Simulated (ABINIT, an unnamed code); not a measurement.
# Ta (Im-3m): electron-phonon coupling, part 3 of 6

Aim: phonons of metallic Ta (Im-3m) and how strongly they couple to the electrons.

ABINIT 10.8.3; DFT PBE, scalar-relativistic, plane waves, PseudoDojo norm-conserving pseudopotentials.

So far. Step 3 (Relaxation): The volume changes by +1.6 % in this run and stands +1.6 % from the first cell. Step 4 (Ground state): The cell stands at -0.57 GPa: the relaxation ran with a smoothed and higher cutoff, and the difference is a stress of the finite basis. The relaxed cell has a = 3.320 Å (conventional setting).

### 7. Interpolated phonon bands

anaddb transforms the dynamical matrices to force constants and back along the path; points of the mesh come back as solved, but for the sum rule and, in polar crystals, the LO-TO term at Γ; the rest is interpolation.

anaddb.abi reads:

```
ddb_filepath "all_DDB"
output_file "anaddb.abo"
outdata_prefix "anaddb"
ifcflag 1
ngqpt 4 4 4
nqshft 1
q1shft 0.0 0.0 0.0
asr 1
chneut 0
dipdip 0
dipquad 0
quadquad 0
enunit 0
eivec 0
nph1l 62
qph1l 
    0.0 0.0 0.0 1.0
    0.05 -0.05 0.05 1.0
    0.1 -0.1 0.1 1.0
    0.15 -0.15 0.15 1.0
    0.2 -0.2 0.2 1.0
    0.25 -0.25 0.25 1.0
    0.3 -0.3 0.3 1.0
    0.35 -0.35 0.35 1.0
    0.4 -0.4 0.4 1.0
    0.45 -0.45 0.45 1.0
    0.5 -0.5 0.5 1.0
    0.45 -0.45 0.5 1.0
    0.4 -0.4 0.5 1.0
    0.35 -0.35 0.5 1.0
    0.3 -0.3 0.5 1.0
    0.25 -0.25 0.5 1.0
    0.2 -0.2 0.5 1.0
    0.15 -0.15 0.5 1.0
    0.1 -0.1 0.5 1.0
    0.05 -0.05 0.5 1.0
    0.0 0.0 0.5 1.0
    0.0 0.0 0.45 1.0
    0.0 0.0 0.4 1.0
    0.0 0.0 0.35 1.0
    0.0 0.0 0.3 1.0
    0.0 0.0 0.25 1.0
    0.0 0.0 0.2 1.0
    0.0 0.0 0.15 1.0
    0.0 0.0 0.1 1.0
    0.0 0.0 0.05 1.0
    0.0 0.0 0.0 1.0
    0.025 0.025 0.025 1.0
    0.05 0.05 0.05 1.0
    0.075 0.075 0.075 1.0
    0.1 0.1 0.1 1.0
    0.125 0.125 0.125 1.0
    0.15 0.15 0.15 1.0
    0.175 0.175 0.175 1.0
    0.2 0.2 0.2 1.0
    0.225 0.225 0.225 1.0
    0.25 0.25 0.25 1.0
    0.275 0.175 0.275 1.0
    0.3 0.1 0.3 1.0
    0.325 0.025 0.325 1.0
    0.35 -0.05 0.35 1.0
    0.375 -0.125 0.375 1.0
    0.4 -0.2 0.4 1.0
    0.425 -0.275 0.425 1.0
    0.45 -0.35 0.45 1.0
    0.475 -0.425 0.475 1.0
    0.5 -0.5 0.5 1.0
    0.25 0.25 0.25 1.0
    0.225 0.225 0.275 1.0
    0.2 0.2 0.3 1.0
    0.175 0.175 0.325 1.0
    0.15 0.15 0.35 1.0
    0.125 0.125 0.375 1.0
    0.1 0.1 0.4 1.0
    0.075 0.075 0.425 1.0
    0.05 0.05 0.45 1.0
    0.025 0.025 0.475 1.0
    0.0 0.0 0.5 1.0
```

mrgddb.in reads:

```
all_DDB
merged
8
dfpt_gammao_DDB
dfpt_qo_DS1_DDB
dfpt_qo_DS2_DDB
dfpt_qo_DS3_DDB
dfpt_qo_DS4_DDB
dfpt_qo_DS5_DDB
dfpt_qo_DS6_DDB
dfpt_qo_DS7_DDB
```

Run with:

```bash
> mrgddb < mrgddb.in > mrgddb.log
> OMP_NUM_THREADS=1 anaddb anaddb.abi > anaddb.log
```

Numbers of over 12 decimals in the logs are rounded to 6 here.

anaddb.abo, the main output file:

```text
[banners, grids, parts of the stress and lines that vanish by symmetry left out]
-outvars_anaddb: echo values of input variables ----------------------

 Flags :
[...]
Phonon wavevector (reduced coordinates) :  0.00000  0.00000  0.00000
 Phonon energies in Hartree :
[...]
Phonon frequencies in cm-1    :
-  0.000000E+00  0.000000E+00  0.000000E+00
[...]
Phonon wavevector (reduced coordinates) :  0.05000 -0.05000  0.05000
 Phonon energies in Hartree :
[...]
Phonon frequencies in cm-1    :
-  1.265160E+01  1.265160E+01  4.179532E+01
[...]
Phonon wavevector (reduced coordinates) :  0.10000 -0.10000  0.10000
 Phonon energies in Hartree :
[...]
Phonon frequencies in cm-1    :
-  2.914195E+01  2.914195E+01  8.118123E+01
[...]
Phonon wavevector (reduced coordinates) :  0.15000 -0.15000  0.15000
 Phonon energies in Hartree :
[...]
Phonon frequencies in cm-1    :
-  5.102707E+01  5.102707E+01  1.137116E+02
  Phonon wavevector (reduced coordinates) :  0.20000 -0.20000  0.20000
 Phonon energies in Hartree :
[...]
Phonon frequencies in cm-1    :
-  7.715059E+01  7.715059E+01  1.339708E+02
  Phonon wavevector (reduced coordinates) :  0.25000 -0.25000  0.25000
 Phonon energies in Hartree :
[...]
Phonon frequencies in cm-1    :
-  1.043173E+02  1.043173E+02  1.394905E+02
  Phonon wavevector (reduced coordinates) :  0.30000 -0.30000  0.30000
 Phonon energies in Hartree :
[...]
Phonon frequencies in cm-1    :
-  1.285313E+02  1.285313E+02  1.350250E+02
  Phonon wavevector (reduced coordinates) :  0.35000 -0.35000  0.35000
 Phonon energies in Hartree :
[...]
Phonon frequencies in cm-1    :
-  1.328758E+02  1.465769E+02  1.465769E+02
  Phonon wavevector (reduced coordinates) :  0.40000 -0.40000  0.40000
 Phonon energies in Hartree :
[...]
Phonon frequencies in cm-1    :
-  1.421854E+02  1.573532E+02  1.573532E+02
  Phonon wavevector (reduced coordinates) :  0.45000 -0.45000  0.45000
 Phonon energies in Hartree :
[...]
Phonon frequencies in cm-1    :
-  1.566491E+02  1.621536E+02  1.621536E+02
  Phonon wavevector (reduced coordinates) :  0.50000 -0.50000  0.50000
 Phonon energies in Hartree :
[...]
Phonon frequencies in cm-1    :
-  1.633567E+02  1.633567E+02  1.633567E+02
  Phonon wavevector (reduced coordinates) :  0.45000 -0.45000  0.50000
 Phonon energies in Hartree :
[...]
Phonon frequencies in cm-1    :
-  1.607042E+02  1.619106E+02  1.628174E+02
  Phonon wavevector (reduced coordinates) :  0.40000 -0.40000  0.50000
 Phonon energies in Hartree :
[...]
Phonon frequencies in cm-1    :
-  1.530773E+02  1.578519E+02  1.612508E+02
  Phonon wavevector (reduced coordinates) :  0.35000 -0.35000  0.50000
 Phonon energies in Hartree :
[...]
Phonon frequencies in cm-1    :
-  1.414652E+02  1.519933E+02  1.588045E+02
[...]
Phonon wavevector (reduced coordinates) :  0.17500  0.17500  0.32500
 Phonon energies in Hartree :
[...]
Phonon frequencies in cm-1    :
-  9.809392E+01  1.176419E+02  1.346834E+02
  Phonon wavevector (reduced coordinates) :  0.15000  0.15000  0.35000
 Phonon energies in Hartree :
[...]
Phonon frequencies in cm-1    :
-  9.277496E+01  1.186193E+02  1.372342E+02
  Phonon wavevector (reduced coordinates) :  0.12500  0.12500  0.37500
 Phonon energies in Hartree :
[...]
Phonon frequencies in cm-1    :
-  8.910170E+01  1.213926E+02  1.384650E+02
  Phonon wavevector (reduced coordinates) :  0.10000  0.10000  0.40000
 Phonon energies in Hartree :
[...]
Phonon frequencies in cm-1    :
-  8.712677E+01  1.258274E+02  1.386399E+02
  Phonon wavevector (reduced coordinates) :  0.07500  0.07500  0.42500
 Phonon energies in Hartree :
[...]
Phonon frequencies in cm-1    :
-  8.652425E+01  1.311150E+02  1.381320E+02
  Phonon wavevector (reduced coordinates) :  0.05000  0.05000  0.45000
 Phonon energies in Hartree :
[...]
Phonon frequencies in cm-1    :
-  8.672564E+01  1.360838E+02  1.373603E+02
  Phonon wavevector (reduced coordinates) :  0.02500  0.02500  0.47500
 Phonon energies in Hartree :
[...]
Phonon frequencies in cm-1    :
-  8.713624E+01  1.367123E+02  1.395980E+02
  Phonon wavevector (reduced coordinates) :  0.00000  0.00000  0.50000
 Phonon energies in Hartree :
[...]
Phonon frequencies in cm-1    :
-  8.732491E+01  1.364630E+02  1.408634E+02
-
```

Numbers from this step:

| Item | Value |
| --- | --- |
| lowest frequency on the path | 0 cm⁻¹ |

Anaddb. The phonon branches at the labelled points (cm⁻¹):

```
    point  branch 1  branch 2  branch 3
        Γ         0         0         0
        H       163       163       163
        N        87       136       141
        Γ         0         0         0
        P       119       119       119
        H       163       163       163
jump to P       119       119       119
        N        87       136       141
```

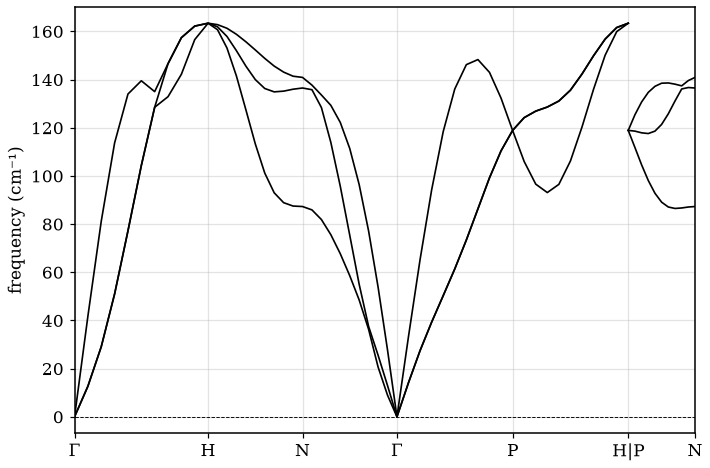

Phonon branches along the path.

All branches are real along the path.

### 8. Density of states

Sums over the zone need many more wavevectors than were solved, so the interpolation is sampled on a dense mesh.

anaddb.abi reads:

```
ddb_filepath "all_DDB"
output_file "anaddb.abo"
outdata_prefix "anaddb"
ifcflag 1
ngqpt 4 4 4
nqshft 1
q1shft 0.0 0.0 0.0
asr 1
chneut 0
dipdip 0
dipquad 0
quadquad 0
prtdos 2
ng2qpt 19 19 19
dosdeltae 4.5563e-06
ntemper 11
temperinc 100.0
tempermin 0.0
```

Run with:

```bash
> OMP_NUM_THREADS=1 anaddb anaddb.abi > anaddb.log
```

anaddb.abo, the main output file:

```text
[banners, grids, parts of the stress and lines that vanish by symmetry left out]
-outvars_anaddb: echo values of input variables ----------------------

 Flags :
     ifcflag         1
 Miscellaneous information :
         asr         1
      chneut         0
 Interatomic Force Constants Inputs :
      dipdip         0
     dipquad         0
    quadquad         0
      ifcana         0
      ifcout         0
 Description of grid 1 :
        brav         1
       ngqpt         4         4         4
      nqshft         1
      q1shft
                     0.00000000E+00  0.00000000E+00  0.00000000E+00
 Phonon DOS information :
   dosdeltae  4.55630000E-06
    dossmear  4.55633525E-06
 Description of grid 2 (Fourier interp. or BZ sampling):
      ng2qpt        19        19        19
      ngrids         4
      q2shft         0.00000000E+00  0.00000000E+00  0.00000000E+00

================================================================================

 read the DDB information and perform some checks

  ==== Info on the Cryst% object ====
 Real(R)+Recip(G) space primitive vectors, cartesian coordinates (Bohr,Bohr^-1):
 R(1)= -3.1365966  3.1365966  3.1365966  G(1)=  0.0000000  0.1594084  0.1594084
 R(2)=  3.1365966 -3.1365966  3.1365966  G(2)=  0.1594084  0.0000000  0.1594084
 R(3)=  3.1365966  3.1365966 -3.1365966  G(3)=  0.1594084  0.1594084  0.0000000
 Unit cell volume ucvol=  1.2343434E+02 bohr^3
 Angles (23,13,12)=  1.09471221E+02  1.09471221E+02  1.09471221E+02 degrees
 Time-reversal symmetry is present
 Reduced atomic positions [iatom, xred, symbol]:
    1)    0.0000000  0.0000000  0.0000000  Ta

 DDB file with 8 blocks has been read.

================================================================================

 Calculation of the interatomic forces

       Homogeneous q point set in the B.Z.
 Grid q points  :       64
  1)   0.00000000E+00  0.00000000E+00  0.00000000E+00
  2)   2.50000000E-01  0.00000000E+00  0.00000000E+00
  3)   5.00000000E-01  0.00000000E+00  0.00000000E+00
  4)  -2.50000000E-01  0.00000000E+00  0.00000000E+00
  5)   0.00000000E+00  2.50000000E-01  0.00000000E+00
  6)   2.50000000E-01  2.50000000E-01  0.00000000E+00
  7)   5.00000000E-01  2.50000000E-01  0.00000000E+00
  8)  -2.50000000E-01  2.50000000E-01  0.00000000E+00
  9)   0.00000000E+00  5.00000000E-01  0.00000000E+00
 10)   2.50000000E-01  5.00000000E-01  0.00000000E+00
 11)   5.00000000E-01  5.00000000E-01  0.00000000E+00
 12)  -2.50000000E-01  5.00000000E-01  0.00000000E+00
 13)   0.00000000E+00 -2.50000000E-01  0.00000000E+00
 14)   2.50000000E-01 -2.50000000E-01  0.00000000E+00
[...]
58)   2.50000000E-01  5.00000000E-01 -2.50000000E-01
 59)   5.00000000E-01  5.00000000E-01 -2.50000000E-01
 60)  -2.50000000E-01  5.00000000E-01 -2.50000000E-01
 61)   0.00000000E+00 -2.50000000E-01 -2.50000000E-01
 62)   2.50000000E-01 -2.50000000E-01 -2.50000000E-01
 63)   5.00000000E-01 -2.50000000E-01 -2.50000000E-01
 64)  -2.50000000E-01 -2.50000000E-01 -2.50000000E-01

 The interatomic forces have been obtained

================================================================================

 Calculation of phonon density of states

 Average speed of sound partial sums:     0.1016431989E-02 (at units)
-                                   =           2.2236 [km/s]

 Debye frequency from partial sums:     0.7957011508E-03 (Ha)
-                                 =     0.5235462068E+01 (THz)
-Debye temperature from partial sums:     0.2512625506E+03 (K)

 Average speed of sound:     0.8243132068E-03 (at units)
-                      =           1.8033 [km/s]

 Debye frequency from DOS:     0.6453033496E-03 (Ha)
-                        =     0.4245892073E+01 (THz)
-Debye temperature from DOS:     0.2037706812E+03 (K)

-
```

This step gave:

```yaml
share_of_modes_beyond_3i_cm_minus1_on_the_dense_interpolated_mesh: 0
zero_point_energy_per_atom: 20.72 meV
heat_capacity_at_300_k: 24.32 J/(mol atoms K)
vibrational_entropy_at_300_k: 42.13 J/(mol atoms K)
```

The phonon density of states has structure finer than the step of the table below, so its rows give means over 10 cm⁻¹, whole bins alone (the curve runs from -30 to 193 cm⁻¹). Peaks (cm⁻¹: height): 87.0: 0.0551, 139.0: 0.112.

Tetrahedra. The phonon density of states by wavenumber; means over each step:

```
wavenumber (cm⁻¹)  phonon density of states (1/cm⁻¹/cell)
                0                                  8.5e-6
               10                                  3.0e-4
               20                                 0.00127
               30                                 0.00257
               40                                 0.00427
               50                                 0.00645
               60                                 0.00929
               70                                  0.0135
               80                                  0.0225
               90                                  0.0380
              100                                  0.0230
              110                                  0.0217
              120                                  0.0264
              130                                  0.0339
              140                                  0.0755
              150                                  0.0171
              160                                 0.00469
              170                                       0
```

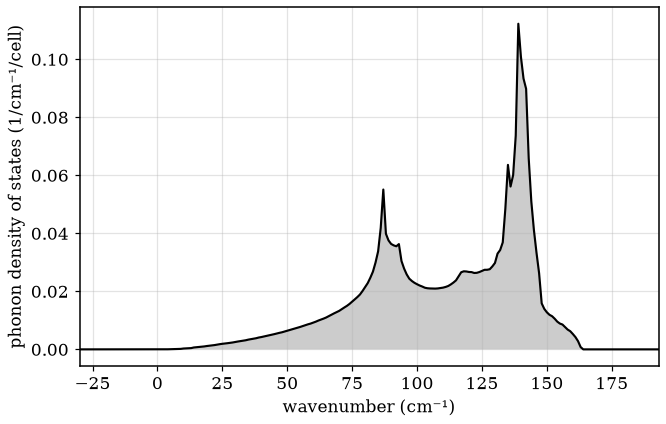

Phonon density of states, plotted against wavenumber.

Harmonic thermodynamic functions per atom, summed over the density of states scaled to three modes an atom; melting is ignored. Thermodynamic functions:

```
T (K)  F_vib (meV/atom)  S (J/mol-atom/K)  C_V (J/mol-atom/K)
    0             20.72                 0                   0
   50             19.82             5.806               11.61
  100             13.81             17.06               20.05
  200            -12.52              32.4               23.57
  300            -51.46             42.13               24.32
  400            -98.93             49.16               24.59
  500            -152.8             54.67               24.71
  600            -211.9             59.18               24.79
  700            -275.3                63               24.83
  800            -342.3             66.32               24.85
  900            -412.6             69.25               24.87
 1000            -485.8             71.87               24.89
```

At 300 K the heat capacity has reached 97 % of the Dulong-Petit value.

### 9. Levels on a dense mesh

The coupling is a sum over pairs of states at the Fermi level and needs a much denser mesh than the density does.

nscf.abi reads:

```
# bands on a dense mesh
iscf -2
getden_filepath "gso_DEN"
tolwfr 1.0d-16
nbdbuf 2
prtwf 1

# basis, mesh and filling
ecut 25.0
ngkpt 24 24 24
nshiftk 1
shiftk 0.0 0.0 0.0
istwfk *1
occopt 7
tsmear 0.01
nband 12
nstep 100
diemac 1000000.0
prtebands 0
prtgsr 0

# cell and atoms
acell 5.43274471 5.43274471 5.43274471
rprim 
    -0.5773502692 0.5773502692 0.5773502692
    0.5773502692 -0.5773502692 0.5773502692
    0.5773502692 0.5773502692 -0.5773502692
ntypat 1
znucl 73
natom 1
typat 1
xred 
    0.0 0.0 0.0
pp_dirpath "./pseudo"
pseudos "Ta.upf"
```

Run with:

```bash
> OMP_NUM_THREADS=1 mpirun -n 4 abinit nscf.abi > nscf.log
```

nscf.abo, the main output file:

```text
[banners, grids, parts of the stress and lines that vanish by symmetry left out]
- input  file    -> nscf.abi
- output file    -> nscf.abo
- root for input  files -> nscfi
[...]
Symmetries : space group Im -3 m (#229); Bravais cI (body-center cubic)
[...]
mpw =         749          nfft =       19683          nkpt =         413
[...]
== DATASET  1 ==================================================================
[...]
cutoff_energies: {ecut:  25.0, pawecutdg:  -1.0, }
[...]
-outvars: echo values of variables after computation
            acell      5.4327447100E+00  5.4327447100E+00  5.4327447100E+00 Bohr
================================================================================
```

(Continued in part 4 of 6.)

[Host names and launcher messages were left out of these logs when they were recorded.]

[Logs are printed without paths, hosts, clocks, repeated set-up lines and the standing remarks that a program may print on its own settings, such as how far it seeks lower states.]

[Hosts, paths, dates, database ids (printed as entryN), source tags and the programs' standing remarks are cut or masked in the printed files.]
